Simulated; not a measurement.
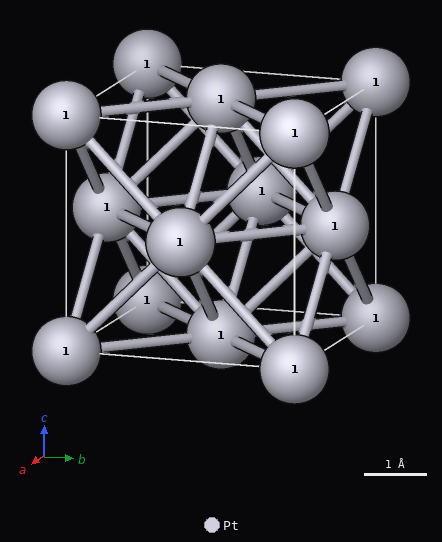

Figure 1. The structure as given in the input (ball-and-stick view of the cell 4 times as large as that of the calculation, set on its symmetry axes, seen slightly off an axis; atoms are numbered from 1 in the order of the input). An atom can appear more than once, as a periodic image. Near neighbours in the periodic cell (some may lie outside the picture): Pt has 12 Pt at 2.77 Å.

**Run report: Pt, geometry relaxation**

The run: geometry relaxation of Pt (1 atom in the cell). Method and program: DFT PBEsol, scalar-relativistic, plane waves, PAW, no spin polarisation.

The structure was made by swapping elements on the sites of another compound; it need not be a known phase. It belongs to a series of runs on one base structure; here: Ni -> Pt on all its sites, cell and atoms relaxed. Figures and captions count atoms from 1; the log counts them from 0 in places.

Input:
```yaml
crystal:
  lattice:
    - [0.0, 1.9594408633, 1.9594408633]
    - [1.9594408633, 0.0, 1.9594408633]
    - [1.9594408633, 1.9594408633, 0.0]
  atoms:
    - { symbol: Pt, position: [0.0, 0.0, 0.0] }
basis:
  ecutwfc: 420
kpoints:
  mp_grid: { grid: [18, 18, 18] }
hamiltonian:
  xc: pbesol
scf:
  occupations: { method: gaussian, width: 0.1 }
output:
  forces: true
  stress: true
  eigenvalues: true
relax:
  adjacent_minimum: "off"
  f_tol: 0.01
  max_steps: 60
  cell: { stress_tol: 0.1 }
```

Run as:
```bash
dft run input.yaml --threads 1 --pin off --max-ram 2560MiB --backend cpu --events-out ev --progress --plain --runs-dir out
```

Output:
```
Engine: dft, aarch64-unknown-linux-gnu
Pseudopotentials: kind: paw
Pseudopotential: Pt, paw, valence charge 18, recommended cutoff 420 eV (normal), Pt.paw
Functional definition: PBEsol
  exchange = pbesol_x
  correlation = pbesol_c
Crystal: 1 atoms, lattice volume = 15.046 Å³
Basis set: ecut = 420 eV, 283 PW (Γ), exchange–correlation on 40×40×40 points (8 copies of the dense FFT grid, shifted against one another)
Bands: 13, of which v1, the nominal top of the filled ones, is band 9 counted from 1 (8 counted from 0)
Symmetry: 48 space group operations
Space group: Fm-3m (ITA 225), of the structure as read, at distance tolerance 2.5e-5 Å
k-points: 195 of 5832
Non-local potential: Pt, projectors of the file, l = 0: 3, l = 1: 2, l = 2: 2, l = 3: 1
PAW form: soft (Blöchl's): semilocal exchange-correlation on the pseudo side does not see the compensation charge
PAW frozen core: Pt, regenerated for the run's functional, and the local potential with it (the file was generated under x = pbe(κ = 0.804, μ = 0.2195149727645171), c = pbe(β = 0.06672455060314922))
PAW one-centre angular grid: Pt, 590 points (default); XC on 64 Gauss nodes
Initial density: superposition of atomic densities (neutral atoms: chi_scale 0, normalization atom), corrected by the library's trained network
Initial wavefunctions: pseudopotential atomic-orbital guess
Functional: x = pbesol(κ = 0.804, μ = 0.12345679012345678), c = pbesol(β = 0.046)
SCF iter   1: F=—  HF=-12383.823352 eV  |F-HF|=—  |Δ(HF+E_count)|=         —  Δρ=6.87e-3  dr2=5.62e-3  ethr=1.77e-3  ⟨swp⟩=5.0  Hψ=14049  notcnv=0
preconditioner: auto → none  [metal: Δε(μ)=0.005 eV  Ē_g=14.201 eV  σ=0.100 eV  W_gap=0.03  n_scr=8 (ndim 8)  ℏωp=30.3 eV  f_vac=0.000  D(μ)=2.11/eV (n_scr^D=26)  sad-step TF]
SCF iter   2: F=—  HF=-12383.821768 eV  |F-HF|=—  |Δ(HF+E_count)|=   1.58e-3  Δρ=3.16e-3  dr2=1.09e-3  ethr=3.12e-5  ⟨swp⟩=1.3  Hψ=4258  notcnv=0
SCF iter   3: F=—  HF=-12383.821520 eV  |F-HF|=—  |Δ(HF+E_count)|=   2.48e-4  Δρ=3.95e-4  dr2=9.85e-6  ethr=6.07e-6  ⟨swp⟩=2.0  Hψ=3451  notcnv=0
SCF iter   4: F=—  HF=-12383.821524 eV  |F-HF|=—  |Δ(HF+E_count)|=   4.85e-6  Δρ=7.26e-5  dr2=2.12e-7  ethr=5.47e-8  ⟨swp⟩=2.7  Hψ=4166  notcnv=0
iter 5 did not close the SCF: its close was put off for the readings that it lacked (scf_convergence_deferred on its scf_iter line)
SCF iter   5: F=-12383.821525 eV  HF=-12383.821525 eV  |F-HF|=4.96e-9  |Δ(HF+E_count)|=   1.21e-7  Δρ=8.01e-6  dr2=7.98e-9  ethr=1.18e-9  ⟨swp⟩=2.0  Hψ=3990  notcnv=0
SCF iter   6: F=-12383.821525 eV  HF=-12383.821525 eV  |F-HF|=1.27e-11  |Δ(HF+E_count)|=   1.73e-9  Δρ=5.84e-7  dr2=1.15e-11  ethr=4.43e-11  ⟨swp⟩=2.0  Hψ=7567  notcnv=0
SCF 1 converged in 6 iterations: F = -12383.821525 eV  dr2 = 1.15e-11
  greatest PAW one-centre occupation: 1.000 electrons in one spin orbital (limit 2), on the Pt atom at site 0 (counted from 0), in its partial waves of l = 0
relax step   1: F+E_penalty+E_count = -12383.82152454 eV  Δ(F+E_penalty+E_count) = +0.000e0 eV  max|allowed force component| = 0.000e0 eV/Å  Δτ_max = 0.0000 Å  P = -0.184 GPa  Ω = 15.046 Å³  (6 SCF iters, dr2 threshold 1.00e-7 eV, accepted)
Crystal: 1 atoms, lattice volume = 15.019 Å³
Initial density: handed on by an earlier stage of this run
Initial wavefunctions: those handed on with the density
iter 1 solved again at ethr=7.60e-9 eV; its pass at ethr=3.10e-3 eV (dr2=1.37e-6 eV) is discarded
SCF iter   1: F=—  HF=-12383.821524 eV  |F-HF|=—  |Δ(HF+E_count)|=         —  Δρ=1.32e-4  dr2=1.63e-6  ethr=7.60e-9  ⟨swp⟩=2.0  Hψ=16138  notcnv=0
preconditioner: auto → none  [metal: Δε(μ)=0.004 eV  Ē_g=14.235 eV  σ=0.100 eV  W_gap=0.02  n_scr=8 (ndim 8)  ℏωp=30.3 eV  f_vac=0.000  D(μ)=2.12/eV (n_scr^D=26)]
SCF iter   2: F=—  HF=-12383.821523 eV  |F-HF|=—  |Δ(HF+E_count)|=   5.43e-7  Δρ=6.25e-5  dr2=1.93e-7  ethr=7.60e-9  ⟨swp⟩=2.0  Hψ=3473  notcnv=0
SCF iter   3: F=-12383.821523 eV  HF=-12383.821523 eV  |F-HF|=6.71e-10  |Δ(HF+E_count)|=   9.44e-9  Δρ=2.37e-5  dr2=3.07e-8  ethr=4.71e-10  ⟨swp⟩=4.0  Hψ=7625  notcnv=0
SCF 2 converged in 3 iterations: F = -12383.821523 eV  dr2 = 3.07e-8
relax step   2: F+E_penalty+E_count = -12383.82152302 eV  Δ(F+E_penalty+E_count) = +1.524e-6 eV  max|allowed force component| = 0.000e0 eV/Å  Δτ_max = 0.0000 Å  P = +0.331 GPa  Ω = 15.019 Å³  energy of the carried Pulay correction = +1.070e-5 eV  (3 SCF iters, dr2 threshold 8.48e-8 eV, rejected (line search))
Crystal: 1 atoms, lattice volume = 15.037 Å³
iter 1 solved again at ethr=1.86e-9 eV; its pass at ethr=3.10e-3 eV (dr2=3.36e-7 eV) is discarded
SCF iter   1: F=—  HF=-12383.821534 eV  |F-HF|=—  |Δ(HF+E_count)|=         —  Δρ=6.42e-5  dr2=4.49e-7  ethr=1.86e-9  ⟨swp⟩=2.0  Hψ=16139  notcnv=0
preconditioner: auto → none  [metal: Δε(μ)=0.004 eV  Ē_g=14.222 eV  σ=0.100 eV  W_gap=0.02  n_scr=8 (ndim 8)  ℏωp=30.3 eV  f_vac=0.000  D(μ)=2.12/eV (n_scr^D=26)]
SCF iter   2: F=—  HF=-12383.821534 eV  |F-HF|=—  |Δ(HF+E_count)|=   3.42e-7  Δρ=2.88e-5  dr2=4.34e-8  ethr=1.86e-9  ⟨swp⟩=2.0  Hψ=3529  notcnv=0
SCF iter   3: F=—  HF=-12383.821534 eV  |F-HF|=—  |Δ(HF+E_count)|=   5.75e-9  Δρ=1.13e-5  dr2=7.07e-9  ethr=2.41e-10  ⟨swp⟩=2.3  Hψ=4380  notcnv=0
SCF iter   4: F=-12383.821534 eV  HF=-12383.821534 eV  |F-HF|=1.46e-11  |Δ(HF+E_count)|=  1.16e-10  Δρ=6.78e-7  dr2=1.61e-11  ethr=1.00e-12  ⟨swp⟩=3.8  Hψ=9749  notcnv=0
SCF 3 converged in 4 iterations: F = -12383.821534 eV  dr2 = 1.61e-11
relax step   3: F+E_penalty+E_count = -12383.82153393 eV  Δ(F+E_penalty+E_count) = -9.389e-6 eV  max|allowed force component| = 0.000e0 eV/Å  Δτ_max = 0.0000 Å  P = -0.001 GPa  Ω = 15.037 Å³  energy of the carried Pulay correction = +3.827e-6 eV  (4 SCF iters, accepted)
Initial wavefunctions: pseudopotential atomic-orbital guess (no wavefunctions were taken with the density)
iter 1 solved again at ethr=2.52e-8 eV; its pass at ethr=3.10e-3 eV (dr2=4.53e-6 eV) is discarded
SCF iter   1: F=—  HF=-12383.821528 eV  |F-HF|=—  |Δ(HF+E_count)|=         —  Δρ=2.40e-6  dr2=1.34e-10  ethr=2.52e-8  ⟨swp⟩=2.8  Hψ=20269  notcnv=0
eigensolver tolerance schedule: the retry pair's looser diagonalisation over-reported the residual by 33785.96 of it (diagonalisation noise at 0.38 of the residual, at the tolerance the schedule requests for it); recorded, not acted on — ethr = c·dr2/N_el stays at c = 1.0e-1
SCF iter   2: F=—  HF=-12383.821529 eV  |F-HF|=—  |Δ(HF+E_count)|=   1.07e-6  Δρ=1.11e-6  dr2=3.26e-11  ethr=1.00e-12  ⟨swp⟩=3.7  Hψ=12773  notcnv=0
SCF iter   3: F=-12383.821529 eV  HF=-12383.821529 eV  |F-HF|=7.28e-12  |Δ(HF+E_count)|=  1.46e-11  Δρ=3.06e-7  dr2=1.10e-11  ethr=1.00e-12  ⟨swp⟩=3.0  Hψ=8736  notcnv=0
SCF 4 converged in 3 iterations: F = -12383.821529 eV  dr2 = 1.10e-11
relax step   4: F+E_penalty+E_count = -12383.82152925 eV  Δ(F+E_penalty+E_count) = +4.679e-6 eV  max|allowed force component| = 0.000e0 eV/Å  Δτ_max = 0.0000 Å  P = -0.000 GPa  Ω = 15.037 Å³  stress off target by 3.13e-4 GPa  SCF on the basis re-selected at this cell (its energy is not comparable with the rows above)  (3 SCF iters)
```

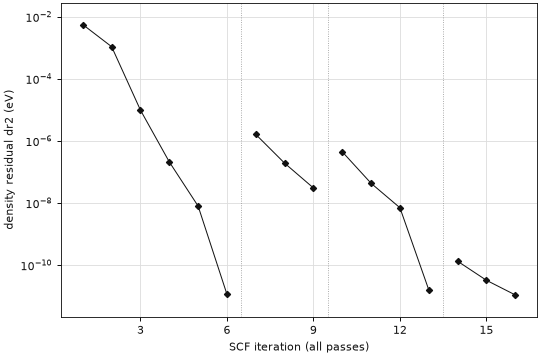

Figure 2. Convergence of the self-consistent field: density residual dr2 against the SCF iteration. The dotted lines part the SCF passes of the relaxation: geometry steps, rejected trials and re-solves on a re-selected basis. The passes take 6, 3, 4 and 3 iterations.

```
basis re-selected at this cell: Δ(F+E_penalty+E_count) = +4.679e-6 eV, ΔP = +0.000 GPa vs the last step (what re-selecting the basis moved, of the pressure what is left beyond the Pulay correction that the steps carried, after the strain that the cell walked since its last selection, with what the two solves' SCF thresholds leave and, on support functions, any second-order correction that the steps lacked; it is no measure of the basis error at this ecutwfc). This SCF's stress stands 3.13e-4 GPa from its target on what of the cell is left free (relax.cell.stress_tol is 1.00e-1 GPa) and its largest allowed force component is 0.00e0 eV/Å (relax.f_tol is 1.00e-2 eV/Å): within both
SCF converged after 3 iterations
Free energy (F): -12383.821529 eV
Harris-Foulkes:  -12383.821529 eV  (|F-HF|=7.28e-12)
Internal energy: -12383.810928 eV  (E = F + TS)
E sigma→0 (E₀):  -12383.816229 eV
Entropy (-TS):   -0.010601 eV (-10.601 meV/atom)
Fermi energy:    23.322556 eV
--- Per-component energies (eV) ---
  E_band       = -130.473736
  E_kinetic    = 638.050796
  E_local      = -1459.147083  (includes V_loc(G=0)·N_el)
  E_nonlocal   = 202.911753
  E_hartree    = 540.629415
  E_xc         = -260.486143
  E_vxc        = -302.605570  (∫ρ·V_xc dr)
  E_paw        = -9316.301690  (= ΣΔE_a)
  E_vpaw       = -290.942508  (= ΣTr[D̂ρ^β])
  E_aug_tail   = 0.000198  (compensation charges beyond the density's cutoff)
  E_ewald      = -2729.755155
  E_core_change = 0.286981  (= ΣΔE_core)
  E_smearing   = -0.010601  (= −TS)
  E_closure    = 0.000000  (closes the sum)
  Σ components = -12383.821529   (vs F -12383.821529, Δ=0.00e0)
--- Forces (eV/Å), atoms counted from 1 ---
  atom   1  Pt    -0.00000000     0.00000000     0.00000000
  max |Σ_I F_I| component: 1.31e-31 eV/Å
--- Stress (GPa, compression-positive) ---
       -0.000313      -0.000000      -0.000000
       -0.000000      -0.000313      -0.000000
       -0.000000      -0.000000      -0.000313
  P = ⅓ Tr σ = -0.0003 GPa (-0.003 kbar)
--- Band table (eV; the first three rows and the last of 195) ---
  k-point 0: bands = ["-75.2532", "-29.1996", "-29.1996", "-29.1996", "12.9818", "19.4828", "19.4828", "19.4828", "21.6763", "21.6763", "37.8744", "42.8236", "42.8236"]
  k-point 1: bands = ["-75.2522", "-29.2144", "-29.2017", "-29.2017", "13.1073", "19.4260", "19.5332", "19.5332", "21.6476", "21.6476", "38.0690", "42.1556", "43.0140"]
  k-point 2: bands = ["-75.2492", "-29.2571", "-29.2078", "-29.2078", "13.4722", "19.2800", "19.6653", "19.6653", "21.5861", "21.5861", "38.5999", "40.7602", "43.5679"]
  k-point 194: bands = ["-75.2082", "-29.5426", "-29.4950", "-29.3842", "17.5230", "18.2760", "19.1768", "21.3753", "23.8212", "30.4408", "30.8539", "32.2249", "35.3485"]
--- Relaxed structure (3 steps of the walk, 2 accepted, 1 SCFs on fresh bases) ---
  F+E_penalty+E_count = -12383.82152925 eV   max|allowed force component| = 0.000e0 eV/Å   (the final SCF, on the basis selected at the relaxed cell)
  cell:  # Å, volume = 15.0365 Å³
    - [-1.2738430082238977e-34, 1.9590223885787024, 1.9590223885787024]
    - [1.9590223885787024, -2.038148813158236e-34, 1.9590223885787024]
    - [1.9590223885787024, 1.9590223885787024, -1.2738430082238977e-34]
  atoms:
    - { symbol: Pt, position: [0.0, 0.0, 0.0] }
```

Trajectory as extended XYZ (Å, eV, eV/Å), 4 frames, from step=1 to step=4:
```
1
Lattice="0.0000 1.9594 1.9594 1.9594 0.0000 1.9594 1.9594 1.9594 0.0000" Properties=species:S:1:pos:R:3:forces:R:3 step=1 energy=-12383.82152 pressure_GPa=-0.18
Pt    0.0000    0.0000    0.0000    0.0000   0.0000   0.0000
1
Lattice="0.0000 1.9583 1.9583 1.9583 0.0000 1.9583 1.9583 1.9583 0.0000" Properties=species:S:1:pos:R:3:forces:R:3 step=2 energy=-12383.82152 pressure_GPa=0.33 accepted=F
Pt    0.0000    0.0000    0.0000    0.0000   0.0000   0.0000
1
Lattice="0.0000 1.9590 1.9590 1.9590 0.0000 1.9590 1.9590 1.9590 0.0000" Properties=species:S:1:pos:R:3:forces:R:3 step=3 energy=-12383.82153 pressure_GPa=-0.00
Pt    0.0000    0.0000    0.0000    0.0000   0.0000   0.0000
1
Lattice="0.0000 1.9590 1.9590 1.9590 0.0000 1.9590 1.9590 1.9590 0.0000" Properties=species:S:1:pos:R:3:forces:R:3 step=4 energy=-12383.82153 pressure_GPa=-0.00
Pt    0.0000    0.0000    0.0000    0.0000   0.0000   0.0000
```

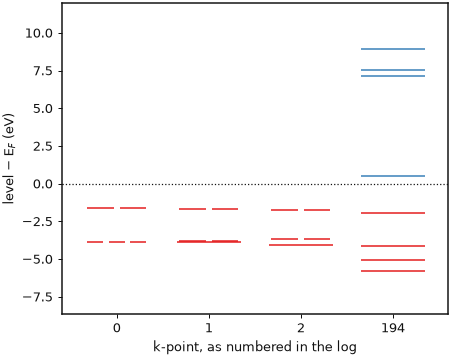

Figure 3. Kohn–Sham levels near the Fermi level (dotted) at the few k-points that the log prints; levels within 0.02 eV of each other stand side by side. The system is metallic on the full mesh.

Key numbers:

| quantity | value |
| --- | --- |
| outcome | converged |
| space group (tolerance 0.01 Å) | Fm-3m (225) |
| electrons treated | 18 |
| free energy | −12383.8215 eV |
| Fermi energy | 23.323 eV |
| gap on the k-point mesh | none (metallic) |
| pressure | 0.00 GPa |
| final volume | 15.04 Å³ |
| largest force (length of the vector) at the end | under 0.001 eV/Å |
| final cell | a = 2.770 Å, b = 2.770 Å, c = 2.770 Å, α = 60.00°, β = 60.00°, γ = 60.00° |
| hardware | 1 thread of Arm Neoverse V1, 24 GiB of memory available, shared host |
| wall time | 9.8 s |
| peak memory | 0.31 GiB |

Remarks:

Spin–orbit coupling is left out, which matters for Pt.
